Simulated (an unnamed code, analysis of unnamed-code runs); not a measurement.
## V_S (site 2) in SrAl2S4 (Cccm), charge +1

Aim: the structure, spin and electronic states of V_S (site 2) in SrAl2S4 (Cccm) with charge +1. The model is a cell of 56 host atoms with 1 S taken out.

Calculated with the unnamed code; plane-wave PAW DFT, LDA; relaxation and single points of a defect supercell at fixed charge in a uniform background.

### Step 1. The starting structure

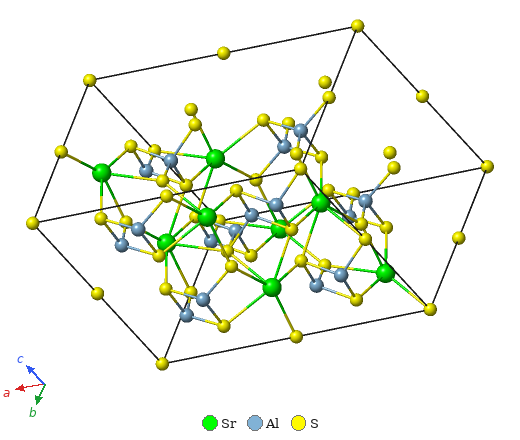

The starting structure, seen from a free direction (strontium green, aluminium light blue, sulfur yellow). Bonds to atoms that aren't drawn are left out. Some periodic images of atoms are drawn too.

The cell holds 55 atoms: 8 Sr, 16 Al and 31 S. Cell: a = 14.481 Å, b = 11.830 Å, c = 11.780 Å, α = 75.7°, β = 52.3°, γ = 52.0°. It derives from SrAl2S4 (space group Cccm). Nearest the centre at fractional (0.417, 0.417, 0.833): Al14 at 2.25 Å, Al12 at 2.25 Å, Sr8 at 3.07 Å, Sr6 at 3.07 Å, S49 at 3.40 Å, S52 at 3.40 Å, S48 at 3.42 Å, S28 at 3.72 Å. The cell carries charge +1.

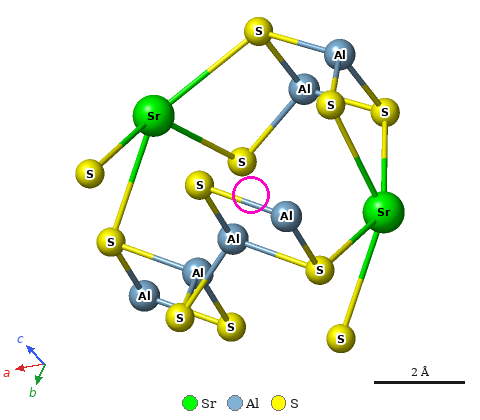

The atoms within 5 Å of the centre. A ring marks the centre wherever it is empty.

The host's dielectric constants go in as inputs: (5.15, 4.65, 4.64) for the electrons alone, (9.32, 8.46, 7.92) with the ions, from a response run on this crystal (DFPT, PBEsol) at that run's own cell.

The cell's shortest repeat is 11.7 Å.

Spin is on, and the cell's moment is fixed at 1 μB.

### Step 2. Geometry, LDA

Random displacements of about 0.08 Å break the site symmetry at the start, so that the relaxation can reach a distorted minimum if there is one. Forces are taken at the zone centre alone. The cell holds 1 electron fewer than the neutral one, with a uniform background that keeps it neutral on the whole. The electron count is odd, so at least one spin is unpaired; this run locks the moment at 1 μB.

qp1_M1.relax_smeared/input.yaml

```yaml
crystal:
  lattice:
    - [0.0, 10.21102076, 10.2684208]
    - [5.87365829, 0.0, 10.2684208]
    - [5.87365829, 10.21102076, 0.0]
  atoms:
    - { symbol: Sr, position: [0.375, 0.875, 0.125] }
    - { symbol: Sr, position: [0.375, 0.875, 0.625] }
    - { symbol: Sr, position: [0.875, 0.375, 0.125] }
    - { symbol: Sr, position: [0.875, 0.375, 0.625] }
    - { symbol: Sr, position: [0.125, 0.625, 0.375] }
    - { symbol: Sr, position: [0.125, 0.625, 0.875] }
    - { symbol: Sr, position: [0.625, 0.125, 0.375] }
    - { symbol: Sr, position: [0.625, 0.125, 0.875] }
    - { symbol: Al, position: [0.11832645, 0.88167355, 0.11964628] }
    - { symbol: Al, position: [0.11832645, 0.88167355, 0.61964628] }
    - { symbol: Al, position: [0.61832645, 0.38167355, 0.11964628] }
    - { symbol: Al, position: [0.61832645, 0.38167355, 0.61964628] }
    - { symbol: Al, position: [0.38167355, 0.61832645, 0.38035372] }
    - { symbol: Al, position: [0.38167355, 0.61832645, 0.88035372] }
    - { symbol: Al, position: [0.88167355, 0.11832645, 0.38035372] }
    - { symbol: Al, position: [0.88167355, 0.11832645, 0.88035372] }
    - { symbol: Al, position: [0.36964628, 0.13035372, 0.36832645] }
    - { symbol: Al, position: [0.36964628, 0.13035372, 0.86832645] }
    - { symbol: Al, position: [0.86964628, 0.63035372, 0.36832645] }
    - { symbol: Al, position: [0.86964628, 0.63035372, 0.86832645] }
    - { symbol: Al, position: [0.13035372, 0.36964628, 0.13167355] }
    - { symbol: Al, position: [0.13035372, 0.36964628, 0.63167355] }
    - { symbol: Al, position: [0.63035372, 0.86964628, 0.13167355] }
    - { symbol: Al, position: [0.63035372, 0.86964628, 0.63167355] }
    - { symbol: S, position: [0.32436293, 0.67563707, 0.09183221] }
    - { symbol: S, position: [0.32436293, 0.67563707, 0.59183221] }
    - { symbol: S, position: [0.82436293, 0.17563707, 0.09183221] }
    - { symbol: S, position: [0.82436293, 0.17563707, 0.59183221] }
    - { symbol: S, position: [0.17563707, 0.82436293, 0.40816779] }
    - { symbol: S, position: [0.17563707, 0.82436293, 0.90816779] }
    - { symbol: S, position: [0.67563707, 0.32436293, 0.40816779] }
    - { symbol: S, position: [0.67563707, 0.32436293, 0.90816779] }
    - { symbol: S, position: [0.34183221, 0.15816779, 0.07436293] }
    - { symbol: S, position: [0.34183221, 0.15816779, 0.57436293] }
    - { symbol: S, position: [0.84183221, 0.65816779, 0.07436293] }
    - { symbol: S, position: [0.84183221, 0.65816779, 0.57436293] }
    - { symbol: S, position: [0.15816779, 0.34183221, 0.42563707] }
    - { symbol: S, position: [0.15816779, 0.34183221, 0.92563707] }
    - { symbol: S, position: [0.65816779, 0.84183221, 0.42563707] }
    - { symbol: S, position: [0.65816779, 0.84183221, 0.92563707] }
    - { symbol: S, position: [0.4166981, 0.9166981, 0.3333019] }
    - { symbol: S, position: [0.4166981, 0.9166981, 0.8333019] }
    - { symbol: S, position: [0.9166981, 0.4166981, 0.3333019] }
    - { symbol: S, position: [0.9166981, 0.4166981, 0.8333019] }
    - { symbol: S, position: [0.0833019, 0.0833019, 0.1666981] }
    - { symbol: S, position: [0.0833019, 0.0833019, 0.6666981] }
    - { symbol: S, position: [0.5833019, 0.5833019, 0.1666981] }
    - { symbol: S, position: [0.5833019, 0.5833019, 0.6666981] }
    - { symbol: S, position: [0.0833019, 0.5833019, 0.1666981] }
    - { symbol: S, position: [0.0833019, 0.5833019, 0.6666981] }
    - { symbol: S, position: [0.5833019, 0.0833019, 0.1666981] }
    - { symbol: S, position: [0.5833019, 0.0833019, 0.6666981] }
    - { symbol: S, position: [0.4166981, 0.4166981, 0.3333019] }
    - { symbol: S, position: [0.4166981, 0.4166981, 0.8333019] }
    - { symbol: S, position: [0.9166981, 0.9166981, 0.3333019] }
    - { symbol: S, position: [0.9166981, 0.9166981, 0.8333019] }
  supercell: [1, 1, 1]
  defects: [{ vacancy: 53 }]
total_charge: 1
basis:
  ecutwfc: 420
  xc_grid: 2
hamiltonian:
  xc: lda
kpoints:
  mp_grid: { grid: [1, 1, 1] }
magnetization:
  spin_polarized: true
  initial_magnetization: 1
  spin_locking: { lock_magnetization: hard }
scf:
  occupations: { method: fermi_dirac, width: 0.01 }
  max_iter: 80
output:
  forces: true
  charged_corrections: { epsilon: [5.15, 4.65, 4.64], static_epsilon: [9.32, 8.46, 7.92] }
relax:
  f_tol: 0.01
  max_steps: 80
  random_displacement: { amplitude: 0.08, seed: 7 }
checkpoint:
  write: "../qp1_M1.relax_smeared.run"
  compress: false
  write_wavefunctions: true
  write_every: 100000
```

Started as:

```
$ dft run input.yaml --threads 4 --pin off --max-ram 7536MiB --backend cpu --events-out ev --progress --plain --runs-dir out
```

Numbers of over 12 decimals in the logs are rounded to 6 here.

Output:

```text
[... repeated set-up lines and file paths are left out, and long positions are rounded to six places ...]
Engine: dft, x86_64-unknown-linux-gnu
Pseudopotentials: kind: paw
Pseudopotential: Sr, paw, valence charge 10, recommended cutoff 420 eV (normal), Sr.paw
Pseudopotential: Al, paw, valence charge 3, recommended cutoff 420 eV (normal), Al.paw
Pseudopotential: S, paw, valence charge 6, recommended cutoff 420 eV (normal), S.paw
Functional definition: SPW92
  exchange = slater_x
  correlation = pw_c
Crystal: 55 atoms, lattice volume = 1231.719 Å³
Basis set: ecut = 420 eV, 24079 PW (Γ), exchange–correlation on 200×160×160 points (8 copies of the dense FFT grid, shifted against one another)
Bands: 212, of which v1, the nominal top of the filled ones, is band 157 counted from 1 (156 counted from 0)
Symmetry: 1 space group operations
k-points: 1
Non-local potential: Sr, projectors of the file, l = 0: 3, l = 1: 2, l = 2: 2
Non-local potential: Al, projectors of the file, l = 0: 2, l = 1: 2, l = 2: 1
Non-local potential: S, projectors of the file, l = 0: 2, l = 1: 2, l = 2: 2
PAW form: soft (Blöchl's): semilocal exchange-correlation on the pseudo side does not see the compensation charge
PAW frozen core: Sr, regenerated for the run's functional, and the local potential with it (the file was generated under x = pbe(κ = 0.804, μ = 0.219515), c = pbe(β = 0.066725))
PAW frozen core: Al, regenerated for the run's functional, and the local potential with it (the file was generated under x = pbe(κ = 0.804, μ = 0.219515), c = pbe(β = 0.066725))
PAW frozen core: S, regenerated for the run's functional, and the local potential with it (the file was generated under x = pbe(κ = 0.804, μ = 0.219515), c = pbe(β = 0.066725))
PAW one-centre angular grid: Sr, 110 points (default); XC on 64 Gauss nodes
PAW one-centre angular grid: Al, 110 points (default); XC on 64 Gauss nodes
PAW one-centre angular grid: S, 110 points (default); XC on 64 Gauss nodes
Initial density: superposition of atomic densities (chi_scale 0.1, normalization cell, long waves kept (reshape's long-wave potential 0.10 eV rms))
Starting moments: Σ|m| = 1 μB on 55 of 55 sites
Initial wavefunctions: pseudopotential atomic-orbital guess
Functional: x = slater, c = lda
SCF iter   1: F=—  HF=-62814.770018 eV  |F-HF|=—  |Δ(HF+E_count)|=         —  Δρ=2.01e-2 (↑1.95e-2 ↓2.01e-2)  dr2=3.46e1  dr2_m=4.37e-2  M=1.000 μB ∫|m|=1.014 μB  β_m=0.30  ethr=3.10e-3  ⟨swp⟩=8.0  Hψ=2340  notcnv=0  defer=67
preconditioner: auto → Resta (q_TF=auto, 2.171 Å⁻¹)  ε∞=4.3  [insulator: Δε(μ)=1.330 eV  Ē_g=9.232 eV  σ=0.010 eV  W_gap=1.00  n_scr=192 (ndim 8)  ℏωp=16.7 eV  f_vac=0.000  D(μ)=0.00/eV (n_scr^D=0)  ε∞_Penn≈4.3]
spin=Collinear: Resta preconditioning applied to the charge; magnetization (m = ρ↑ − ρ↓) channel mixes plain (no charge-response kernel on spin).
SCF iter   2: F=—  HF=-62807.593446 eV  |F-HF|=—  |Δ(HF+E_count)|=    7.18e0  Δρ=1.41e-2 (↑1.37e-2 ↓1.41e-2)  dr2=1.76e1  dr2_m=2.53e-2  M=1.000 μB ∫|m|=1.014 μB  β_m=0.65  ethr=3.10e-3  ⟨swp⟩=4.0  Hψ=803  notcnv=0  defer=101
SCF iter   3: F=—  HF=-62800.429934 eV  |F-HF|=—  |Δ(HF+E_count)|=    7.16e0  Δρ=2.31e-3 (↑2.30e-3 ↓2.31e-3)  dr2=3.40e-1  dr2_m=2.20e-4  M=1.000 μB ∫|m|=1.035 μB  β_m=0.82  ethr=3.10e-3  ⟨swp⟩=5.0  Hψ=912  notcnv=0  defer=100
SCF iter   4: F=—  HF=-62800.374122 eV  |F-HF|=—  |Δ(HF+E_count)|=   5.58e-2  Δρ=4.53e-4 (↑4.53e-4 ↓4.34e-4)  dr2=1.65e-2  dr2_m=1.44e-5  M=1.000 μB ∫|m|=1.040 μB  β_m=0.91  ethr=1.09e-4  ⟨swp⟩=4.5  Hψ=684  notcnv=0  defer=96
SCF iter   5: F=—  HF=-62800.377346 eV  |F-HF|=—  |Δ(HF+E_count)|=   3.22e-3  Δρ=1.49e-4 (↑1.43e-4 ↓1.49e-4)  dr2=2.74e-3  dr2_m=2.09e-6  M=1.000 μB ∫|m|=1.036 μB  β_m=0.96  ethr=5.26e-6  ⟨swp⟩=3.0  Hψ=576  notcnv=0  defer=96
SCF iter   6: F=—  HF=-62800.378103 eV  |F-HF|=—  |Δ(HF+E_count)|=   7.56e-4  Δρ=6.95e-5 (↑6.56e-5 ↓6.95e-5)  dr2=6.25e-4  dr2_m=5.55e-7  M=1.000 μB ∫|m|=1.036 μB  β_m=0.94  ethr=8.75e-7  ⟨swp⟩=2.0  Hψ=583  notcnv=0  defer=96
SCF iter   7: F=—  HF=-62800.379343 eV  |F-HF|=—  |Δ(HF+E_count)|=   1.24e-3  Δρ=1.64e-5 (↑1.61e-5 ↓1.64e-5)  dr2=2.68e-5  dr2_m=4.72e-8  M=1.000 μB ∫|m|=1.036 μB  β_m=0.97  ethr=2.00e-7  ⟨swp⟩=2.0  Hψ=636  notcnv=0  defer=96
SCF iter   8: F=—  HF=-62800.379352 eV  |F-HF|=—  |Δ(HF+E_count)|=   8.97e-6  Δρ=5.63e-6 (↑5.59e-6 ↓5.63e-6)  dr2=3.02e-6  dr2_m=1.08e-9  M=1.000 μB ∫|m|=1.036 μB  β_m=0.94  ethr=8.57e-9  ⟨swp⟩=2.0  Hψ=617  notcnv=0  defer=96
SCF iter   9: F=-62800.379352 eV  HF=-62800.379352 eV  |F-HF|=8.53e-8  |Δ(HF+E_count)|=   8.04e-8  Δρ=1.49e-6 (↑1.46e-6 ↓1.49e-6)  dr2=1.98e-7  dr2_m=2.68e-10  M=1.000 μB ∫|m|=1.036 μB  ethr=7.99e-10  ⟨swp⟩=3.5  Hψ=1059  notcnv=0
SCF 1 converged in 9 iterations: F = -62800.379352 eV  dr2 = 1.98e-7
  greatest PAW one-centre occupation: 0.986 electrons in one spin orbital (limit 2), on the Sr atom at site 5 (counted from 0), in its partial waves of l = 0
relax step   1: F+E_penalty+E_count = -62800.37935162 eV  Δ(F+E_penalty+E_count) = +0.000e0 eV  max|allowed force component| = 1.691e0 eV/Å  Δτ_max = 0.0000 Å  (9 SCF iters, dr2 threshold 2.50e-6 eV, accepted)
[... the SCF cycles and remarks between the steps are left out from here to the last step ...]
relax step   2: F+E_penalty+E_count = -62801.76866150 eV  Δ(F+E_penalty+E_count) = -1.389e0 eV  max|allowed force component| = 9.963e-1 eV/Å  Δτ_max = 0.1989 Å  (6 SCF iters, dr2 threshold 1.00e-4 eV, accepted)
relax step   3: F+E_penalty+E_count = -62802.04553284 eV  Δ(F+E_penalty+E_count) = -2.769e-1 eV  max|allowed force component| = 1.097e-1 eV/Å  Δτ_max = 0.1283 Å  (5 SCF iters, dr2 threshold 6.20e-5 eV, accepted)
relax step   4: F+E_penalty+E_count = -62802.05383831 eV  Δ(F+E_penalty+E_count) = -8.305e-3 eV  max|allowed force component| = 7.269e-2 eV/Å  Δτ_max = 0.0481 Å  (6 SCF iters, dr2 threshold 7.52e-7 eV, accepted)
relax step   5: F+E_penalty+E_count = -62802.05667443 eV  Δ(F+E_penalty+E_count) = -2.836e-3 eV  max|allowed force component| = 6.970e-3 eV/Å  Δτ_max = 0.0260 Å  (6 SCF iters, dr2 threshold 3.30e-7 eV, accepted)
iter 1 solved again at ethr=1.31e-11 eV; its pass at ethr=3.10e-3 eV (dr2=4.09e-8 eV) is discarded
SCF iter   1: F=—  HF=-62802.056674 eV  |F-HF|=—  |Δ(HF+E_count)|=         —  Δρ=6.25e-7 (↑6.25e-7 ↓5.99e-7)  dr2=4.08e-8  dr2_m=3.38e-11  M=1.000 μB ∫|m|=1.032 μB  β_m=0.30  ethr=1.31e-11  ⟨swp⟩=1.0  Hψ=1178  notcnv=0  defer=97
SCF iter   2: F=-62802.056674 eV  HF=-62802.056674 eV  |F-HF|=1.08e-9  |Δ(HF+E_count)|=  3.86e-10  Δρ=4.40e-7 (↑4.40e-7 ↓4.26e-7)  dr2=2.02e-8  dr2_m=2.08e-11  M=1.000 μB ∫|m|=1.032 μB  ethr=1.30e-11  ⟨swp⟩=3.0  Hψ=1024  notcnv=0
SCF 6 converged in 2 iterations: F = -62802.056674 eV  dr2 = 2.02e-8
relax step   6: F+E_penalty+E_count = -62802.05667444 eV  Δ(F+E_penalty+E_count) = -8.818e-9 eV  max|allowed force component| = 6.967e-3 eV/Å  Δτ_max = 0.0000 Å  (2 SCF iters, accepted)
NSCF: frozen V_eff on 1 k-points
the band table was solved once a step of the walk had ended and its energy, with any forces and stress, was formed, with the checks that follow a solve (2089 applications of the Hamiltonian). They found nothing against the state; [...]
SCF converged after 2 iterations
Magnetization: 1.0000 μB (157.0000 up, 156.0000 down)
Absolute magnetization: 1.0344 μB (∫|ρ↑−ρ↓|, with the PAW one-centre terms)
Spin contamination: 0.0018 ħ² per cell (⟨S²⟩ above its minimum at these occupations)
Per-site moments (μB) at R_I (Å): [(0.000981811, 1.241448), (0.000593229, 1.235381), (0.000985268, 1.241256), [... 52 left out ...]
Free energy (F): -62802.056674 eV
Harris-Foulkes:  -62802.056674 eV  (|F-HF|=1.08e-9)
Internal energy: -62802.056674 eV  (E = F + TS)
E sigma→0 (E₀):  -62802.056674 eV
Fermi energy:    5.648791 (↑ 6.538044, ↓ 5.262012) eV
--- Per-component energies (eV) ---
  E_band       = -963.221361
  E_kinetic    = 5700.558892
  E_local      = -10357.326266  (includes V_loc(G=0)·N_el)
  E_nonlocal   = 2730.093350
  E_hartree    = 3028.313139
  E_xc         = -5006.579219
  E_vxc        = -4509.908966  (∫ρ·V_xc dr)
  E_paw        = -45504.596041  (= ΣΔE_a)
  E_vpaw       = -583.266274  (= ΣTr[D̂ρ^β])
  E_aug_tail   = -0.000032  (compensation charges beyond the density's cutoff)
  E_ewald      = -13400.514169
  E_core_change = 7.993671  (= ΣΔE_core)
  E_smearing   = -0.000000  (= −TS)
  E_closure    = 0.000000  (closes the sum)
  E_deformation_potential = 12.559139  (in the stress; not in F)
  Σ components = -62802.056674   (vs F -62802.056674, Δ=0.00e0)
--- Forces (eV/Å), atoms counted from 1 ---
  atom   1  Sr    -0.00161704    -0.00211181    -0.00135586
  atom   2  Sr    -0.00087375     0.00012713     0.00200773
  [... 3 atoms left out ...]
  atom   6  Sr    -0.00259692     0.00383163    -0.00459397
  [... 1 atom left out ...]
  atom   8  Sr     0.00282953    -0.00485435    -0.00571819
  [... 3 atoms left out ...]
  atom  12  Al    -0.00096549    -0.00686861     0.00516539
  [... 1 atom left out ...]
  atom  14  Al     0.00193398     0.00671406    -0.00099713
  [... 6 atoms left out ...]
  atom  21  Al    -0.00153013     0.00150622     0.00064760
  [... 6 atoms left out ...]
  atom  28  S      0.00595070    -0.00119468     0.00282530
  [... 1 atom left out ...]
  atom  30  S     -0.00462281     0.00058856     0.00222792
  [... 17 atoms left out ...]
  atom  48  S      0.00096491     0.00082279    -0.00244507
  atom  49  S      0.00133360     0.00052121     0.00054579
  [... 2 atoms left out ...]
  atom  52  S     -0.00153521    -0.00018311    -0.00136920
  [... 3 atoms left out ...]
  max |Σ_I F_I| component: 1.66e-5 eV/Å
--- Charged-cell corrections in eV (Makov–Payne, q = +1.000 e, ε = [9.320, 8.460, 7.920]) ---
  F (periodic)     = -62802.056674  (uncorrected; the corrections below are reported, never added to it)
  E_corr1          = +0.226028  (monopole, q²α_M/2ε̄L, of the cell on which ε is isotropic)
  F Makov-Payne    = -62801.830646  (F + E_corr1; no measured alignment; for a localised charge, not one spread in a band: unchecked)
  no potential alignment in this run, which stands beside a crystal: run the host's input off dft write-host-input, and read the two finished runs by dft place-levels (neither reads a slab, a wire or a sheet, whose cell leaves a vacuum)
--- Band table (eV) ---
  k-point 0 ↑: bands = ["-28.9507", "-28.9491", "-28.8047", "-28.8039", [... 204 left out ...] "10.6875", "10.7224", "10.7365", "10.7392"]
  k-point 0 ↓: bands = ["-28.9483", "-28.9467", "-28.8044", "-28.8036", [... 204 left out ...] "10.6983", "10.7285", "10.7468", "10.7478"]
--- Relaxed structure (6 steps of the walk, 6 accepted, 0 SCFs on fresh bases) ---
  F+E_penalty+E_count = -62802.05667444 eV   max|allowed force component| = 6.967e-3 eV/Å
  atoms:
    - { symbol: Sr, position: [0.372580, 0.877311, 0.127039] }
    - { symbol: Sr, position: [0.371655, 0.880715, 0.623436] }
    [... 3 atoms left out ...]
    - { symbol: Sr, position: [0.109328, 0.635924, 0.882039] }
    [... 1 atom left out ...]
    - { symbol: Sr, position: [0.633823, 0.111493, 0.872979] }
    [... 3 atoms left out ...]
    - { symbol: Al, position: [0.622983, 0.390004, 0.612381] }
    [... 1 atom left out ...]
    - { symbol: Al, position: [0.388085, 0.625408, 0.874732] }
    [... 6 atoms left out ...]
    - { symbol: Al, position: [0.129738, 0.370854, 0.131313] }
    [... 6 atoms left out ...]
    - { symbol: S, position: [0.816160, 0.180975, 0.596539] }
    [... 1 atom left out ...]
    - { symbol: S, position: [0.178968, 0.818300, 0.906512] }
    [... 17 atoms left out ...]
    - { symbol: S, position: [0.587329, 0.589212, 0.661666] }
    - { symbol: S, position: [0.085199, 0.583831, 0.163830] }
    [... 2 atoms left out ...]
    - { symbol: S, position: [0.581626, 0.087365, 0.667434] }
    [... 3 atoms left out ...]
```

Run time: 52 s. Hardware: 4 threads of Intel Xeon Platinum 8375C at 2.90GHz (Ice Lake), shared host; peak memory 1.8 GiB.

The steps of the relaxation:

```
step  energy less that of the first step (eV)  largest force component (eV/Å)
   1                                   0.0000                          1.6909
   2                                  -1.3893                          0.9963
   3                                  -1.6662                          0.1097
   4                                  -1.6745                          0.0727
   5                                  -1.6773                          0.0070
   6                                  -1.6773                          0.0070
```

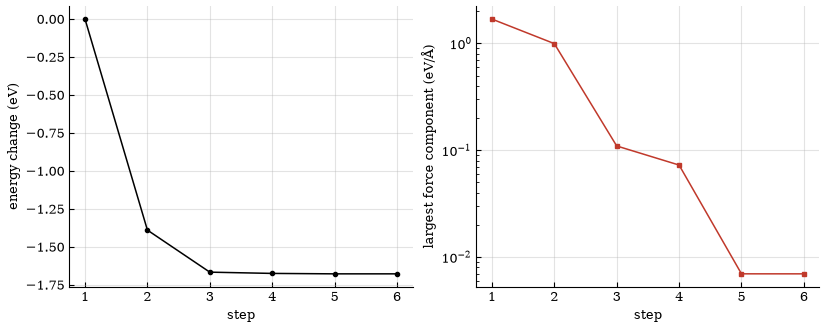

Energy and largest force along the relaxation.

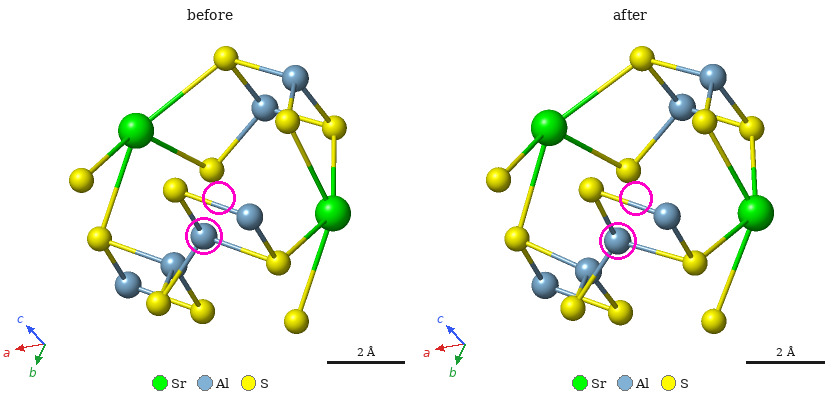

Before and after: the atoms that start within 5 Å of the centre. Al14, which moves most, is ringed if it is among them. A ring with no atom in it marks the empty centre.

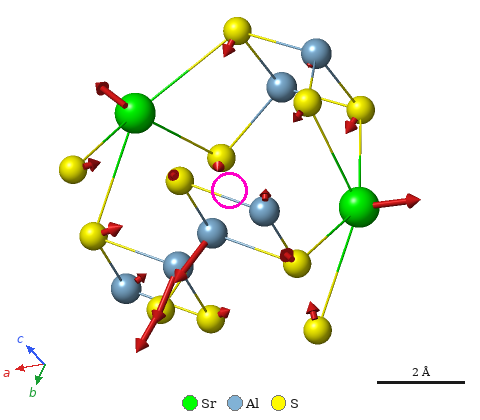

Displacements in the relaxation from the typed sites near the centre, exaggerated, the mean shift taken out; the longest in the cell stands for 0.14 Å. A ring marks the centre wherever it is empty.

The atoms that moved most (Å, from the sites as typed, ahead of the random displacement, the mean shift of all atoms taken out):

```
atom      dx      dy      dz  length
Al14   0.001   0.018   0.142   0.143
Al12  -0.001  -0.017   0.136   0.138
 Sr6   0.098  -0.079  -0.046   0.134
 Sr8  -0.098   0.079  -0.045   0.134
 S48  -0.002  -0.001   0.105   0.105
 S28   0.052  -0.026  -0.026   0.064
 S30  -0.052   0.027  -0.025   0.064
 Sr2   0.017  -0.041   0.027   0.052
```

The largest force component ends at 0.0070 eV/Å, within the tolerance of 0.01 eV/Å. The energy fell by 1.68 eV, counted from the randomly displaced start.

The atoms nearest to the centre after the run:

```
atom  distance (Å)
Al12         2.353
Al14         2.366
 Sr8         3.182
 Sr6         3.205
 S52         3.363
 S49         3.375
 S48         3.524
 S28         3.645
 S30         3.665
```

(Continued in part 2 of 2.)

[Logs are printed without paths, hosts, clocks, repeated set-up lines and the standing remarks that a program may print on its own settings, such as how far it seeks lower states.]

[Hosts, paths, dates, database ids (printed as entryN), source tags and the programs' standing remarks are cut or masked in the printed files.]

[A defect's name tells the site on which it was built; relaxed atoms can leave that site.]

[For some hosts the program warned that the k-mesh of the response run may be too coarse for force constants and the static dielectric constant; such warnings are not shown here.]
